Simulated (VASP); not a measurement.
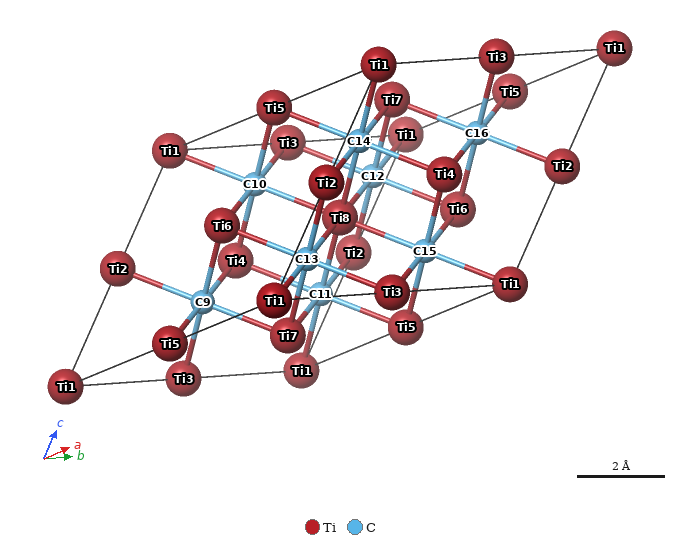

Fig. 1: The structure as given in the input (ball-and-stick view of the cell of the calculation, seen at an oblique angle; atoms are numbered from 1 in the order of the input).

# Core levels calculation, with input and output: TiC (part 1 of 2)

- system: TiC (16 atoms in the cell)
- method: Kohn-Sham DFT of a periodic cell, PBEsol, VASP PAW PBE potentials, recommended, no spin polarisation (VASP 6.6.1)

The structure derives from an entry of the Crystallography Open Database.

**INCAR**
```
SYSTEM = TiC
  ALGO = Normal
  EDIFF = 1E-6
  ENCUT = 300
  GGA = PS
  ICORELEVEL = 1
  ISIF = 2
  ISMEAR = 1
  KPAR = 4
  LASPH = .TRUE.
  LCHARG = .FALSE.
  LREAL = .FALSE.
  LWAVE = .FALSE.
  NELM = 80
  PREC = Accurate
  SIGMA = 0.1
```

**KPOINTS**
```
k-points
0
G
  6 6 6
  0 0 0
```

**POSCAR**
```
TiC
1.0
    0.0000000000      4.3186000000      4.3186000000
    4.3186000000      0.0000000000      4.3186000000
    4.3186000000      4.3186000000      0.0000000000
Ti C
8 8
Direct
    0.0000000000      0.0000000000      0.0000000000
    0.0000000000      0.0000000000      0.5000000000
    0.0000000000      0.5000000000      0.0000000000
    0.0000000000      0.5000000000      0.5000000000
    0.5000000000      0.0000000000      0.0000000000
    0.5000000000      0.0000000000      0.5000000000
    0.5000000000      0.5000000000      0.0000000000
    0.5000000000      0.5000000000      0.5000000000
    0.2500000000      0.2500000000      0.2500000000
    0.2500000000      0.2500000000      0.7500000000
    0.2500000000      0.7500000000      0.2500000000
    0.2500000000      0.7500000000      0.7500000000
    0.7500000000      0.2500000000      0.2500000000
    0.7500000000      0.2500000000      0.7500000000
    0.7500000000      0.7500000000      0.2500000000
    0.7500000000      0.7500000000      0.7500000000
```

Command:
```bash
cat potpaw_PBE.64/Ti_sv/POTCAR potpaw_PBE.64/C/POTCAR > POTCAR
mpirun -np 4 vasp_std > vasp.out
```

**OSZICAR**
```
N       E                     dE             d eps       ncg     rms          rms(c)
DAV:   1     0.149363484108E+04    0.14936E+04   -0.43494E+04  2432   0.148E+03
DAV:   2     0.837620884839E+02   -0.14099E+04   -0.13642E+04  2432   0.521E+02
DAV:   3    -0.174839857872E+03   -0.25860E+03   -0.25035E+03  3540   0.195E+02
DAV:   4    -0.198446315975E+03   -0.23606E+02   -0.23492E+02  3416   0.570E+01
DAV:   5    -0.199847332464E+03   -0.14010E+01   -0.14005E+01  3768   0.124E+01    0.519E+01
DAV:   6    -0.161372996050E+03    0.38474E+02   -0.34449E+02  3276   0.854E+01    0.172E+01
DAV:   7    -0.158561018227E+03    0.28120E+01   -0.46291E+01  3216   0.279E+01    0.115E+01
DAV:   8    -0.158411224559E+03    0.14979E+00   -0.22448E+00  2932   0.743E+00    0.170E+00
DAV:   9    -0.158418818032E+03   -0.75935E-02   -0.24605E-01  3216   0.243E+00    0.123E+00
DAV:  10    -0.158425436155E+03   -0.66181E-02   -0.36030E-02  2892   0.125E+00    0.360E-01
DAV:  11    -0.158424444377E+03    0.99178E-03   -0.97699E-03  3208   0.705E-01    0.111E-01
DAV:  12    -0.158424376597E+03    0.67780E-04   -0.56471E-04  3412   0.115E-01    0.297E-02
DAV:  13    -0.158424374145E+03    0.24523E-05   -0.45611E-05  3560   0.287E-02    0.971E-03
DAV:  14    -0.158424374241E+03   -0.96234E-07   -0.72791E-06  2808   0.113E-02
   1 F= -.15842437E+03 E0= -.15842475E+03  d E =0.113616E-02
```

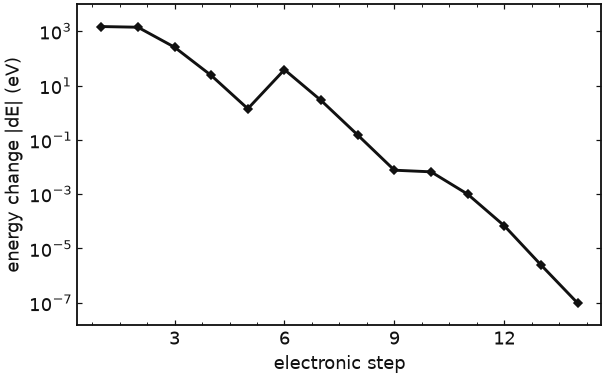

Fig. 2: Convergence of the self-consistent field: energy change |dE| against the electronic step. It takes 14 electronic steps. The density is held fixed in the first few steps, and dE rises again when its update begins.

**Parts of OUTCAR**
```
SYSTEM = TiC
   EDIFF = 1E-6
   ENCUT = 300
   GGA = PS
   ISIF = 2
   ISMEAR = 1
   LASPH = .TRUE.
   LREAL = .FALSE.
   NELM = 80
   PREC = Accurate

 ion  position               nearest neighbor table
   1  0.000  0.000  0.000-  10 2.16  11 2.16  12 2.16  13 2.16  14 2.16  15 2.16
   2  0.000  0.000  0.500-   9 2.16  11 2.16  12 2.16  13 2.16  14 2.16  16 2.16
   3  0.000  0.500  0.000-   9 2.16  10 2.16  12 2.16  13 2.16  15 2.16  16 2.16
   4  0.000  0.500  0.500-   9 2.16  10 2.16  11 2.16  14 2.16  15 2.16  16 2.16
   5  0.500  0.000  0.000-   9 2.16  10 2.16  11 2.16  14 2.16  15 2.16  16 2.16
   6  0.500  0.000  0.500-   9 2.16  10 2.16  12 2.16  13 2.16  15 2.16  16 2.16
   7  0.500  0.500  0.000-   9 2.16  11 2.16  12 2.16  13 2.16  14 2.16  16 2.16
   8  0.500  0.500  0.500-  10 2.16  11 2.16  12 2.16  13 2.16  14 2.16  15 2.16
   9  0.250  0.250  0.250-   2 2.16   3 2.16   4 2.16   5 2.16   6 2.16   7 2.16
  10  0.250  0.250  0.750-   1 2.16   3 2.16   4 2.16   5 2.16   6 2.16   8 2.16
  11  0.250  0.750  0.250-   1 2.16   2 2.16   4 2.16   5 2.16   7 2.16   8 2.16
  12  0.250  0.750  0.750-   1 2.16   2 2.16   3 2.16   6 2.16   7 2.16   8 2.16
  13  0.750  0.250  0.250-   1 2.16   2 2.16   3 2.16   6 2.16   7 2.16   8 2.16
  14  0.750  0.250  0.750-   1 2.16   2 2.16   4 2.16   5 2.16   7 2.16   8 2.16
  15  0.750  0.750  0.250-   1 2.16   3 2.16   4 2.16   5 2.16   6 2.16   8 2.16
  16  0.750  0.750  0.750-   2 2.16   3 2.16   4 2.16   5 2.16   6 2.16   7 2.16

  LATTYP: Found a face centered cubic cell.
 ALAT       =     8.6372000000

  Lattice vectors:

 A1 = (   0.0000000000,   4.3186000000,   4.3186000000)
 A2 = (   4.3186000000,   0.0000000000,   4.3186000000)
 A3 = (   4.3186000000,   4.3186000000,   0.0000000000)

Analysis of symmetry for initial positions (statically):
=====================================================================
 Subroutine PRICEL returns following result:

  LATTYP: Found a face centered cubic cell.
 ALAT       =     4.3186000000

  Lattice vectors:

 A1 = (   0.0000000000,   2.1593000000,   2.1593000000)
 A2 = (   2.1593000000,   0.0000000000,   2.1593000000)
 A3 = (   2.1593000000,   2.1593000000,   0.0000000000)

   8 primitive cells build up your supercell.

 Routine SETGRP: Setting up the symmetry group for a
 face centered cubic supercell.

 Subroutine GETGRP returns: Found 48 space group operations
 (whereof 48 operations were pure point group operations)
 out of a pool of 48 trial point group operations.

The static configuration has the point symmetry O_h .

Analysis of symmetry for dynamics (positions and initial velocities):
=====================================================================
 Subroutine PRICEL returns following result:

  LATTYP: Found a face centered cubic cell.
 ALAT       =     4.3186000000

  Lattice vectors:

 A1 = (   0.0000000000,   2.1593000000,   2.1593000000)
 A2 = (   2.1593000000,   0.0000000000,   2.1593000000)
 A3 = (   2.1593000000,   2.1593000000,   0.0000000000)

   8 primitive cells build up your supercell.

 Routine SETGRP: Setting up the symmetry group for a
 face centered cubic supercell.

 Subroutine GETGRP returns: Found 48 space group operations
 (whereof 48 operations were pure point group operations)
 out of a pool of 48 trial point group operations.

The dynamic configuration has the point symmetry O_h .

 Subroutine INISYM returns: Found 48 space group operations
 (whereof 48 operations are pure point group operations),
 and found     8 'primitive' translations

----------------------------------------------------------------------------------------

                                     Primitive cell

  volume of cell :      20.1358

  direct lattice vectors                    reciprocal lattice vectors
     0.000000000  2.159300000  2.159300000    -0.231556523  0.231556523  0.231556523
     2.159300000  0.000000000  2.159300000     0.231556523 -0.231556523  0.231556523
     2.159300000  2.159300000  0.000000000     0.231556523  0.231556523 -0.231556523

  length of vectors
     3.053711345  3.053711345  3.053711345     0.401067663  0.401067663  0.401067663

  position of ions in fractional coordinates (direct lattice)
     0.000000000  0.000000000  0.000000000
     0.500000000  0.500000000  0.500000000

  ion indices of the primitive-cell ions
   primitive index   ion index
                 1           1
                 2           9

----------------------------------------------------------------------------------------

 KPOINTS: k-points

Automatic generation of k-mesh.
 Grid dimensions read from file:
 generate k-points for:    6    6    6

 Generating k-lattice:

  Cartesian coordinates                     Fractional coordinates (reciprocal lattice)
    -0.019296377  0.019296377  0.019296377     0.166666667  0.000000000  0.000000000
     0.019296377 -0.019296377  0.019296377     0.000000000  0.166666667  0.000000000
     0.019296377  0.019296377 -0.019296377     0.000000000  0.000000000  0.166666667

  Length of vectors
     0.033422305  0.033422305  0.033422305

  Shift w.r.t. Gamma in fractional coordinates (k-lattice)
     0.000000000  0.000000000  0.000000000

 Subroutine IBZKPT returns following result:
 ===========================================

 Found     16 irreducible k-points:

 Following reciprocal coordinates:
            Coordinates               Weight
  0.000000  0.000000  0.000000      1.000000
  0.166667  0.000000  0.000000      8.000000
  0.333333  0.000000  0.000000      8.000000
  0.500000  0.000000  0.000000      4.000000
  0.166667  0.166667  0.000000      6.000000
  0.333333  0.166667  0.000000     24.000000
  0.500000  0.166667  0.000000     24.000000
 -0.333333  0.166667  0.000000     24.000000
 -0.166667  0.166667  0.000000     12.000000
  0.333333  0.333333  0.000000      6.000000
  0.500000  0.333333  0.000000     24.000000
 -0.333333  0.333333  0.000000     12.000000
  0.500000  0.500000  0.000000      3.000000
  0.500000  0.333333  0.166667     24.000000
 -0.333333  0.333333  0.166667     24.000000
 -0.333333  0.500000  0.166667     12.000000
   k-points           NKPTS =     16   k-points in BZ     NKDIM =     16   number of bands    NBANDS=     76
   number of dos      NEDOS =    301   number of ions     NIONS =     16
   total plane-waves  NPLWV =  46656
   dimension x,y,z NGX =    36 NGY =   36 NGZ =   36
   dimension x,y,z NGXF=    72 NGYF=   72 NGZF=   72
   ions per type =               8   8
   NGX,Y,Z   is equivalent  to a cutoff of   9.80,  9.80,  9.80 a.u.
   NGXF,Y,Z  is equivalent  to a cutoff of  19.60, 19.60, 19.60 a.u.
 SYSTEM =  TiC
   PREC   = accura    normal or accurate (medium, high low for compatibility)
   ISTART =      0    job   : 0-new  1-cont  2-samecut
   ICHARG =      2    charge: 1-file 2-atom 10-const
   ISPIN  =      1    spin polarized calculation?
   LNONCOLLINEAR =      F non collinear calculations
   LSORBIT =      F    spin-orbit coupling
   LASPH  =      T    aspherical Exc in radial PAW
   ENCUT  =  300.0 eV  22.05 Ry    4.70 a.u.   8.63  8.63  8.63*2*pi/ulx,y,z
   NELM   =     80;   NELMIN=  2; NELMDL= -5     # of ELM steps
   EDIFF  = 0.1E-05   stopping-criterion for ELM
   LREAL  =      F    real-space projection
   EDIFFG = 0.1E-04   stopping-criterion for IOM
   NSW    =      0    number of steps for IOM
   IBRION =     -1    ionic relax: 0-MD 1-quasi-New 2-CG
   NFREE  =      0    steps in history (QN), initial steepest desc. (CG)
   ISIF   =      2    stress and relaxation
   ISYM   =      2    0-nonsym 1-usesym 2-fastsym
   POTIM  = 0.5000    time-step for ionic-motion
   TEBEG  =    0.0;   TEEND  =   0.0 temperature during run
   PSTRESS=    0.0 pullay stress
   NELECT =     128.0000    total number of electrons
   NUPDOWN=      -1.0000    fix difference up-down
   EMIN   =  10.00;   EMAX   =-10.00  energy-range for DOS
   EFERMI =   0.00;   METHOD = LEGACY
   ISMEAR =     1;   SIGMA  =   0.10  broadening in eV -4-tet -1-fermi 0-gaus
   EFERMI_NEDOS =   21; number of points for ismear=-14 and -15
   IALGO  =     38    algorithm
   IMIX   =      4    mixing-type and parameters
     AMIX     =   0.40;   BMIX     =  1.00
     AMIX_MAG =   1.60;   BMIX_MAG =  1.00
  volume/ion in A,a.u.               =      10.07        67.94
  Fermi-wavevector in a.u.,A,eV,Ry     =   1.516323  2.865436 31.283015  2.299237
  Thomas-Fermi vector in A             =   2.625728
   LORBIT       =      0    0 simple, 1 ext, 2 COOP (PROOUT), +10 PAW based schemes
   GGA     = PS    functional components
   LHFCALC =     F    Hartree Fock is set to
   AEXX    =    0.0000 exact exchange contribution
   IVDW    =     0    specifies the selected vdW correction
   LEPSILON=     F    determine dielectric tensor
   LRPA    =     F    only Hartree local field effects (RPA)
 non-spin polarized calculation
 Methfessel and Paxton  Order N= 1 SIGMA  =   0.10
  energy-cutoff  :      300.00
  volume of cell :      161.09
 maximum number of plane-waves:      1932
 NGX is ok and might be reduce to    36
   NGX = 17   NGY = 17   NGZ = 17

 number of electron     128.0000037 magnetization

 Free energy of the ion-electron system (eV)
  ---------------------------------------------------
  ext. energy  EPLUGINS =         0.00000000
  ---------------------------------------------------
  free energy    TOTEN  =      -158.42437424 eV

  energy without entropy =     -158.42551040  energy(sigma->0) =     -158.42475296

 the core state eigenenergies are
   1-  1s  -4853.1280  2s   -521.8373  2p   -429.1199
   2-  1s  -4853.1280  2s   -521.8373  2p   -429.1199
   3-  1s  -4853.1280  2s   -521.8373  2p   -429.1199
   4-  1s  -4853.1280  2s   -521.8373  2p   -429.1199
   5-  1s  -4853.1280  2s   -521.8373  2p   -429.1199
   6-  1s  -4853.1280  2s   -521.8373  2p   -429.1199
   7-  1s  -4853.1280  2s   -521.8373  2p   -429.1199
   8-  1s  -4853.1280  2s   -521.8373  2p   -429.1199
   9-  1s   -255.9707
  10-  1s   -255.9707
  11-  1s   -255.9707
  12-  1s   -255.9707
  13-  1s   -255.9707
  14-  1s   -255.9707
  15-  1s   -255.9707
  16-  1s   -255.9707

 E-fermi :   9.4917     XC(G=0): -12.9116     alpha+bet :-18.9283

 val. band max:        9.4317335872   @ k =   0.0000   0.0000   0.0000
 cond. band min:       9.5441379394   @ k =   0.3333   0.1667   0.0000
 fundamental gap:      0.1124043523
 Fermi energy:         9.4916939845

 k-point     1 :       0.0000    0.0000    0.0000
  band No.  band energies     occupation
      1     -46.8396      2.00000
      2     -46.7599      2.00000
      3     -46.7599      2.00000
      4     -46.7599      2.00000
      5     -46.7599      2.00000
      6     -46.7336      2.00000
      7     -46.7336      2.00000
      8     -46.7336      2.00000
      9     -23.5121      2.00000
     10     -23.5121      2.00000
     11     -23.5121      2.00000
     12     -23.5121      2.00000
     13     -23.4463      2.00000
     14     -23.4463      2.00000
     15     -23.4463      2.00000
     16     -23.1633      2.00000
     17     -23.1633      2.00000
     18     -23.1633      2.00000
     19     -23.1633      2.00000
     20     -23.1633      2.00000
     21     -23.1633      2.00000
     22     -23.0363      2.00000
     23     -23.0363      2.00000
     24     -23.0363      2.00000
     25     -23.0363      2.00000
     26     -23.0363      2.00000
     27     -23.0363      2.00000
     28     -23.0363      2.00000
     29     -23.0363      2.00000
     30     -22.9864      2.00000
     31     -22.9864      2.00000
     32     -22.9864      2.00000
     33      -2.9958      2.00000
     34      -0.7282      2.00000
     35      -0.7282      2.00000
     36      -0.7282      2.00000
     37       0.5135      2.00000
     38       0.5135      2.00000
     39       0.5135      2.00000
     40       0.5135      2.00000
     41       3.5319      2.00000
     42       3.5319      2.00000
     43       3.5319      2.00000
     44       3.5319      2.00000
     45       5.9763      2.00000
     46       5.9763      2.00000
     47       5.9763      2.00000
     48       6.5010      2.00000
     49       6.5010      2.00000
     50       6.5010      2.00000
     51       6.5010      2.00000
     52       6.5010      2.00000
     53       6.5010      2.00000
     54       6.5010      2.00000
     55       6.5010      2.00000
     56       7.7308      2.00000
     57       7.7308      2.00000
     58       7.7308      2.00000
     59       9.4317      1.83968
     60       9.4317      1.83968
     61       9.4317      1.83968
     62       9.4317      1.83967
     63       9.4317      1.83967
     64       9.4317      1.83967
     65      10.0982     -0.00000
     66      10.0982     -0.00000
     67      10.0982     -0.00000
     68      11.1390     -0.00000
     69      11.1390     -0.00000
     70      11.1390     -0.00000
     71      11.1770     -0.00000
     72      11.1770     -0.00000
     73      12.2031      0.00000
     74      12.2191      0.00000
     75      12.2666      0.00000
     76      12.3906      0.00000
```

Timing: the VASP run behind this (16 atoms in its input) needed 43 s of wall time on 4 MPI ranks of AMD EPYC 7R13 (Zen 3). The host was shared with other jobs.
